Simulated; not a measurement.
# CHGaN (quartet): one geometry, many settings

Aim: run CHGaN (quartet) at one geometry under a spread of methods and options, and see what each costs and gives.

Program: an electronic-structure code, Gaussian basis. Level of theory: the settings change from run to run. These are calculated values, not measurements.

31 further runs of the same task are left out: 5 for a known fault of the program, 18 that didn't finish, 8 set aside as unsound or not needed. Runs told in other sessions of the task aren't counted.

### Step 1. The geometry

The geometry is a PBE0/def2-TZVP stationary point (not a proven minimum). No spin-orbit coupling is included. The filled d shell of Ga may be among the frozen orbitals whatever the setting's name suggests.

4 atoms, charge 0, spin multiplicity 4.

Atoms are counted from 1 here; the program's logs count them from 0.

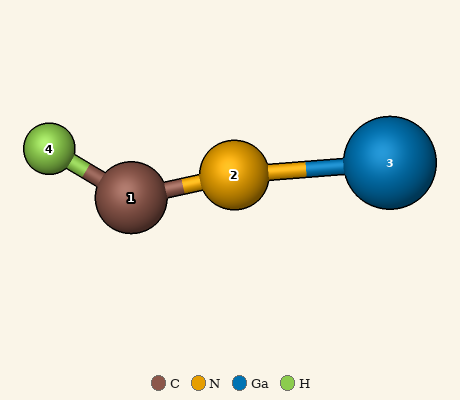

The geometry (carbon brown, nitrogen amber, gallium blue, hydrogen green); atoms are numbered from 1 in the order of the file.

### Step 2. HF (ROHF)/cc-pVDZ

File in.yaml:

```yaml
crystal:
  periodic: [false, false, false]
  atoms:
    - {symbol: C, position_ang: [-0.000013, -0.230756, 0.823313]}
    - {symbol: N, position_ang: [0.000044, -0.079578, -0.372411]}
    - {symbol: Ga, position_ang: [0.000002, -0.100506, -2.152825]}
    - {symbol: H, position_ang: [-0.000033, 0.410841, 1.701924]}
basis:
  gaussian: {orbitals: cc-pVDZ}
magnetization: {spin_polarized: false, initial_magnetization: 3}
hamiltonian: {xc: hf}
scf: {lower_state_search: off}
output: {orbitals: {seedname: orbitals}}
```

The run is started by

```bash
$ dft run in.yaml --threads 1 --pin off --events-out ev --progress --plain --max-ram 2393MiB
```

The program printed:

```text
Functional definition: HF
  name "HF"
  cite "Fock, Z. Phys. 61, 126 (1930) doi:10.1007/BF01340294"
  parent pbe
  exchange = exact_x
  correlation = 0
these checks for a lower state are left out or cut short: stability, starts, cluster_reference, orbital_swaps, neighbouring_geometries, increment
637 factors; integrals over basis functions are off by at most 1.2e-3 eV
mean field evaluation 1: about -54852.1154 eV, gradient 2.9e1 eV
mean field evaluation 2: about -54852.1228 eV, gradient 2.9e1 eV
mean field evaluation 4: about -54856.5831 eV, gradient 5.7e0 eV
mean field evaluation 8: about -54857.5142 eV, gradient 8.7e-1 eV
mean field -54857.52880805 eV, -2015.9769999274 hartree, gradient 3.5e-6 eV, S^2 3.750000; 0 other end points of the search recorded, 0 dependent functions left out
reference -54857.52880805 eV, -2015.9769999274 hartree; 24, 21 occupied and 36, 39 virtual orbitals, 637 factors
Total energy: -54857.52880805 eV, -2015.9769999274 hartree
Checks for a lower state left out: stability, starts, cluster_reference, orbital_swaps, neighbouring_geometries, increment
```

Run time: 0.67 s. Hardware: 1 thread of AMD EPYC 7B13, shared host.

### Step 3. NEVPT4(SD)(7,8)/STO-3G

in.yaml: that of step 2 with these lines changed.

```diff
@@ -8,6 +8,5 @@
 basis:
-  gaussian: {orbitals: cc-pVDZ}
+  gaussian: {orbitals: STO-3G}
 magnetization: {spin_polarized: false, initial_magnetization: 3}
-hamiltonian: {xc: hf}
-scf: {lower_state_search: off}
-output: {orbitals: {seedname: orbitals}}
+correlation: {method: fic_nevpt4_sd, electrons: outside_noble_gas, active_space: {window: {electrons: 7, orbitals: 8}, states: [{multiplicity: 4, weights: [1, 0.5, 1]}]}}
+accuracy: high
```

The command is unchanged.

The program printed:

```text
Functional definition: HF
  name "HF"
  cite "Fock, Z. Phys. 61, 126 (1930) doi:10.1007/BF01340294"
  parent pbe
  exchange = exact_x
  correlation = 0
427 factors; integrals over basis functions are off by at most 4.0e-9 eV
mean field evaluation 1: about -54218.6177 eV, gradient 2.5e1 eV
mean field evaluation 2: about -54218.6946 eV, gradient 2.5e1 eV
mean field evaluation 4: about -54221.7095 eV, gradient 6.2e0 eV
mean field evaluation 8: about -54222.2482 eV, gradient 5.8e-1 eV
mean field evaluation 16: about -54222.2968 eV, gradient 2.1e-1 eV
mean field evaluation 32: about -54222.3654 eV, gradient 4.8e-2 eV
mean field evaluation 64: about -54222.3652 eV, gradient 3.7e-2 eV
mean field evaluation 96: about -54222.3660 eV, gradient 2.0e-1 eV
mean field evaluation 128: about -54222.3657 eV, gradient 2.8e-7 eV
mean field -54222.36565640 eV, -1992.6351846333 hartree, gradient 9.2e-8 eV, S^2 3.750000; 12 other end points of the search recorded, 0 dependent functions left out
reference -54222.36565640 eV, -1992.6351846333 hartree; 24, 21 occupied and 5, 8 virtual orbitals, 427 factors
state -54225.13105545 eV, -1992.7368111739 hartree
state -54222.04110333 eV, -1992.6232575280 hartree
state -54221.74364990 eV, -1992.6123263159 hartree
state -54225.13105545 eV, -1992.7368111739 hartree; corrected -54227.74030586 eV, -1992.8326993579 hartree
state -54222.04110333 eV, -1992.6232575280 hartree; corrected -54224.65312746 eV, -1992.7192476443 hartree
state -54221.74364990 eV, -1992.6123263159 hartree; corrected -54224.36696210 eV, -1992.7087312613 hartree
state -54223.90808335 eV, -1992.6918677782 hartree
state -54222.04828175 eV, -1992.6235213298 hartree
state -54221.30371604 eV, -1992.5961590450 hartree
state -54223.90808335 eV, -1992.6918677782 hartree; corrected -54227.36743969 eV, -1992.8189967789 hartree
state -54222.04828175 eV, -1992.6235213298 hartree; corrected -54224.76974381 eV, -1992.7235332160 hartree
state -54221.30371604 eV, -1992.5961590450 hartree; corrected -54224.39507293 eV, -1992.7097643150 hartree
state -54225.13105545 eV, -1992.7368111739 hartree; corrected -54227.74030586 eV, -1992.8326993579 hartree
state -54222.04110333 eV, -1992.6232575280 hartree; corrected -54224.65312746 eV, -1992.7192476443 hartree
state -54221.74364990 eV, -1992.6123263159 hartree; corrected -54224.36696210 eV, -1992.7087312613 hartree
1 active orbitals were swapped for others, from the solution at -54222.49437611 eV, -1992.6399149952 hartree to that at -54223.15810281 eV, -1992.6643065015 hartree; typed "places" are swapped only where nearly empty or full, and so, without "given_window_search", are "orbital_numbers", "shells" and a window whose orbitals a file names under [Active]
Total energy: -54225.77353268 eV, -1992.7604217765 hartree
```

It took 20 s on 1 thread of AMD EPYC 7B13, shared host; peak memory 0.28 GiB.

From the report: 1,568 determinants; active occupations (of the averaged states) 1.91, 1.88, 1.00, 0.80, 0.72, 0.59, 0.10, 0.00.

### Step 4. MP2 on UHF/cc-pVDZ

File in.yaml:

```yaml
crystal:
  periodic: [false, false, false]
  atoms:
    - {symbol: C, position_ang: [-0.000013, -0.230756, 0.823313]}
    - {symbol: N, position_ang: [0.000044, -0.079578, -0.372411]}
    - {symbol: Ga, position_ang: [0.000002, -0.100506, -2.152825]}
    - {symbol: H, position_ang: [-0.000033, 0.410841, 1.701924]}
basis:
  gaussian: {orbitals: cc-pVDZ}
magnetization: {spin_polarized: true, initial_magnetization: 3}
correlation: {method: mp2, electrons: valence}
```

Launched as before.

The program printed:

```text
Functional definition: HF
  name "HF"
  cite "Fock, Z. Phys. 61, 126 (1930) doi:10.1007/BF01340294"
  parent pbe
  exchange = exact_x
  correlation = 0
637 factors; integrals over basis functions are off by at most 1.2e-3 eV
mean field evaluation 1: about -54850.5930 eV, gradient 2.6e1 eV
mean field evaluation 2: about -54850.6006 eV, gradient 2.6e1 eV
mean field evaluation 4: about -54856.4831 eV, gradient 4.9e0 eV
mean field evaluation 8: about -54857.8393 eV, gradient 3.9e-1 eV
mean field evaluation 16: about -54857.1221 eV, gradient 4.3e0 eV
mean field evaluation 32: about -54856.9184 eV, gradient 1.4e0 eV
mean field evaluation 64: about -54857.1814 eV, gradient 3.6e0 eV
mean field -54857.85390072 eV, -2015.9889468624 hartree, gradient 3.5e-6 eV, S^2 3.936021; 7 other end points of the search recorded, 0 dependent functions left out
11 core orbitals not correlated: weight in the atoms' cores, before any rotation towards them, 1.000 or more for the frozen orbitals, at most 0.000 for the correlated occupied ones
reference -54857.85390072 eV, -2015.9889468624 hartree; 13, 10 occupied and 36, 39 virtual orbitals, 637 factors
second order -8.38339133 eV of doubles, -0.00000000 eV of singles
Total energy: -54866.23729204 eV, -2016.2970308112 hartree
```

Run time: 3.4 s. Hardware: 1 thread of AMD EPYC 7B13, shared host.

From the report: ⟨S²⟩ of the determinant 3.936 (pure quartet: 3.75).

### Step 5. MRCISD+Q(5,7)/STO-3G

in.yaml: that of step 4 with these lines changed.

```diff
@@ -8,4 +8,5 @@
 basis:
-  gaussian: {orbitals: cc-pVDZ}
-magnetization: {spin_polarized: true, initial_magnetization: 3}
-correlation: {method: mp2, electrons: valence}
+  gaussian: {orbitals: STO-3G}
+magnetization: {spin_polarized: false, initial_magnetization: 3}
+correlation: {method: fic_mrcisd_q, electrons: outside_noble_gas, active_space: {window: {electrons: 5, orbitals: 7}}}
+scf: {lower_state_search: off}
```

The command is unchanged.

The program printed:

```text
Functional definition: HF
  name "HF"
  cite "Fock, Z. Phys. 61, 126 (1930) doi:10.1007/BF01340294"
  parent pbe
  exchange = exact_x
  correlation = 0
these checks for a lower state are left out or cut short: stability, starts, cluster_reference, orbital_swaps, neighbouring_geometries, increment
325 factors; integrals over basis functions are off by at most 3.3e-5 eV
mean field evaluation 1: about -54218.6314 eV, gradient 2.5e1 eV
mean field evaluation 2: about -54218.6887 eV, gradient 2.5e1 eV
mean field evaluation 4: about -54221.7086 eV, gradient 6.2e0 eV
mean field evaluation 8: about -54222.2482 eV, gradient 5.7e-1 eV
mean field evaluation 16: about -54222.2965 eV, gradient 2.1e-1 eV
mean field -54222.36548399 eV, -1992.6351782971 hartree, gradient 5.0e-6 eV, S^2 3.750000; 0 other end points of the search recorded, 0 dependent functions left out
reference -54222.36548399 eV, -1992.6351782971 hartree; 24, 21 occupied and 5, 8 virtual orbitals, 325 factors
state -54223.56621375 eV, -1992.6793043021 hartree
contracted CI cycle   1: correlation 0.00000000 eV, 0.0000000000 hartree, residual 1.41e1 eV
contracted CI cycle   2: correlation -3.47881651 eV, -0.1278441486 hartree, residual 3.73e0 eV
contracted CI cycle   3: correlation -3.81988394 eV, -0.1403781454 hartree, residual 1.19e0 eV
contracted CI cycle   4: correlation -3.85639065 eV, -0.1417197425 hartree, residual 3.86e-1 eV
contracted CI cycle   5: correlation -3.86012096 eV, -0.1418568290 hartree, residual 1.27e-1 eV
contracted CI cycle   6: correlation -3.86048350 eV, -0.1418701518 hartree, residual 3.65e-2 eV
contracted CI cycle   7: correlation -3.86051060 eV, -0.1418711479 hartree, residual 1.03e-2 eV
contracted CI cycle   8: correlation -3.86051280 eV, -0.1418712288 hartree, residual 3.28e-3 eV
contracted CI cycle   9: correlation -3.86051305 eV, -0.1418712377 hartree, residual 1.10e-3 eV
state -54223.56621375 eV, -1992.6793043021 hartree; corrected -54227.81894572 eV, -1992.8355893193 hartree
Total energy: -54227.81894572 eV, -1992.8355893193 hartree
Checks for a lower state left out: stability, starts, cluster_reference, orbital_swaps, neighbouring_geometries, increment
```

It took 1.8 s on 1 thread of AMD EPYC 7B13, shared host.

From the report: 245 determinants; active occupations 1.90, 1.00, 1.00, 0.99, 0.10, 0.01, 0.00.

### Step 6. CCSD(T) on UHF/cc-pVDZ

File in.yaml:

```yaml
crystal:
  periodic: [false, false, false]
  atoms:
    - {symbol: C, position_ang: [-0.000013, -0.230756, 0.823313]}
    - {symbol: N, position_ang: [0.000044, -0.079578, -0.372411]}
    - {symbol: Ga, position_ang: [0.000002, -0.100506, -2.152825]}
    - {symbol: H, position_ang: [-0.000033, 0.410841, 1.701924]}
basis:
  gaussian: {orbitals: cc-pVDZ}
magnetization: {spin_polarized: true, initial_magnetization: 3}
correlation: {method: ccsd_t, electrons: outside_noble_gas}
accuracy: high
output: {forces: true}
```

Same command.

The program printed:

```text
Functional definition: HF
  name "HF"
  cite "Fock, Z. Phys. 61, 126 (1930) doi:10.1007/BF01340294"
  parent pbe
  exchange = exact_x
  correlation = 0
1239 factors; integrals over basis functions are off by at most 4.4e-9 eV
mean field evaluation 1: about -54850.5904 eV, gradient 2.6e1 eV
mean field evaluation 2: about -54850.5998 eV, gradient 2.6e1 eV
mean field evaluation 4: about -54856.4824 eV, gradient 4.9e0 eV
mean field evaluation 8: about -54857.8385 eV, gradient 3.9e-1 eV
mean field evaluation 16: about -54857.8541 eV, gradient 9.1e-9 eV
mean field evaluation 32: about -54857.8538 eV, gradient 5.4e-2 eV
mean field evaluation 64: about -54857.0040 eV, gradient 5.4e0 eV
mean field evaluation 96: about -54856.6091 eV, gradient 3.2e0 eV
mean field evaluation 128: about -54855.5639 eV, gradient 6.8e-3 eV
mean field evaluation 160: about -54853.8165 eV, gradient 1.3e1 eV
mean field evaluation 192: about -54854.8535 eV, gradient 5.4e-1 eV
mean field evaluation 224: about -54852.3940 eV, gradient 1.3e-1 eV
mean field evaluation 256: about -54856.9536 eV, gradient 9.1e-3 eV
mean field evaluation 288: about -54855.7928 eV, gradient 1.2e-1 eV
mean field evaluation 320: about -54856.0661 eV, gradient 3.9e0 eV
mean field evaluation 352: about -54855.0985 eV, gradient 7.1e-1 eV
mean field evaluation 384: about -54854.0468 eV, gradient 4.9e-3 eV
mean field evaluation 416: about -54855.7673 eV, gradient 1.8e-3 eV
mean field -54857.85412752 eV, -2015.9889551973 hartree, gradient 2.7e-8 eV, S^2 3.936021; 13 other end points of the search recorded, 0 dependent functions left out
determinant -54857.85412752 eV, -2015.9889551973 hartree, with singles and doubles -54866.53892454 eV, -2016.3081156011 hartree
determinant -54856.95362966 eV, -2015.9558625113 hartree, with singles and doubles -54865.27623013 eV, -2016.2617124372 hartree
determinant -54855.79839812 eV, -2015.9134085351 hartree, with singles and doubles -54863.75665425 eV, -2016.2058690537 hartree
determinant -54855.76733975 eV, -2015.9122671611 hartree, with singles and doubles -54863.91668375 eV, -2016.2117500293 hartree
determinant -54855.56393634 eV, -2015.9047922239 hartree, with singles and doubles -54863.47693183 eV, -2016.1955894445 hartree
determinant -54855.26470407 eV, -2015.8937956407 hartree, with singles and doubles -54863.67974543 eV, -2016.2030427069 hartree
determinant -54854.87771427 eV, -2015.8795740279 hartree, with singles and doubles -54864.16108700 eV, -2016.2207316833 hartree
16 core orbitals not correlated: weight in the atoms' cores, before any rotation towards them, 0.622 or more for the frozen orbitals, at most 0.383 for the correlated occupied ones
reference -54857.85412752 eV, -2015.9889551973 hartree; 8, 5 occupied and 36, 39 virtual orbitals, 1239 factors
second order -7.92714325 eV of doubles, -0.00000000 eV of singles
cycle   1  -8.68499287 eV  change   -2.0e-4 eV  update   4.5e-3
cycle   2  -8.68753150 eV  change   -2.5e-3 eV  update   3.6e-3
cycle   3  -8.68660951 eV  change    9.2e-4 eV  update   1.6e-3
cycle   4  -8.68768924 eV  change   -1.1e-3 eV  update   8.1e-4
cycle   5  -8.68957981 eV  change   -1.9e-3 eV  update   3.1e-4
cycle   6  -8.69008702 eV  change   -5.1e-4 eV  update   1.6e-4
cycle   7  -8.69000762 eV  change    7.9e-5 eV  update   7.0e-5
cycle   8  -8.69000729 eV  change    3.3e-7 eV  update   2.8e-5
cycle   9  -8.68999686 eV  change    1.0e-5 eV  update   1.6e-5
cycle  10  -8.68998533 eV  change    1.2e-5 eV  update   7.0e-6
cycle  11  -8.68998179 eV  change    3.5e-6 eV  update   3.1e-6
cycle  12  -8.68997507 eV  change    6.7e-6 eV  update   1.3e-6
cycle  13  -8.68997393 eV  change    1.1e-6 eV  update   4.7e-7
cycle  14  -8.68997358 eV  change    3.5e-7 eV  update   2.3e-7
cycle  15  -8.68997328 eV  change    3.0e-7 eV  update   1.5e-7
cycle  16  -8.68997334 eV  change   -5.8e-8 eV  update   8.0e-8
cycle  17  -8.68997340 eV  change   -5.5e-8 eV  update   5.3e-8
cycle  18  -8.68997339 eV  change    5.9e-9 eV  update   1.1e-7
cycle  19  -8.68997332 eV  change    7.1e-8 eV  update   3.8e-8
cycle  20  -8.68997332 eV  change   -4.1e-9 eV  update   1.7e-8
cycle  21  -8.68997332 eV  change    2.1e-9 eV  update   8.6e-9
cycle  22  -8.68997332 eV  change   -1.3e-9 eV  update   4.1e-9
cycle  23  -8.68997332 eV  change   -2.1e-9 eV  update   1.6e-9
cycle  24  -8.68997332 eV  change  -2.8e-10 eV  update  6.5e-10
perturbative correction -0.38593277 eV, -0.0141827677 hartree
the calculation of the forces begins
Total energy: -54866.93003362 eV, -2016.3224885945 hartree
Atom 0 at    -0.000013    -0.230756     0.823313 Å, force    -0.000001    -0.415500     1.404005 eV/Å
Atom 1 at     0.000044    -0.079578    -0.372411 Å, force    -0.000047     0.164622    -0.275823 eV/Å
Atom 2 at     0.000002    -0.100506    -2.152825 Å, force     0.000038     0.001349    -1.533048 eV/Å
Atom 3 at    -0.000033     0.410841     1.701924 Å, force     0.000010     0.249530     0.404866 eV/Å
Dipole moment:    -0.000019     0.113104     0.137719 e Å
```

Wall time 38 s (1 thread of AMD EPYC 7B13, shared host); peak memory 0.36 GiB.

From the report: ⟨S²⟩ of the determinant 3.936 (pure quartet: 3.75); correlation -9.0759 eV; T1 0.049; largest double amplitude 0.09.

### Step 7. All runs side by side

```csv
level,correlated,functions,energy (eV),time
HF (ROHF)/cc-pVDZ,,60,-54857.5288,0.67 s
"NEVPT4(SD)(7,8)/STO-3G (mean of several states)",outside noble gas,29,-54225.7735,20 s
MP2 on UHF/cc-pVDZ,valence,60,-54866.2373,3.4 s
"MRCISD+Q(5,7)/STO-3G",outside noble gas,29,-54227.8189,1.8 s
CCSD(T) on UHF/cc-pVDZ,outside noble gas,60,-54866.9300,38 s
```

### Step 8. Outcome

| quantity | value |
| --- | --- |
| runs | 5 |
| quickest | HF (ROHF)/cc-pVDZ, 0.67 s |
| slowest | CCSD(T) on UHF/cc-pVDZ, 38 s |

What this shows: Total energies in different bases, with other cores or another treatment of relativity can't be set against each other. «valence» and «outside noble gas» are the program's key words; the logs give how many orbitals each freezes, and for Ga to Kr the 3d shell needn't follow the word's plain sense. CCSD(T) on UHF/cc-pVDZ took 57 times as long as HF (ROHF)/cc-pVDZ; the jobs differ in more than the method.
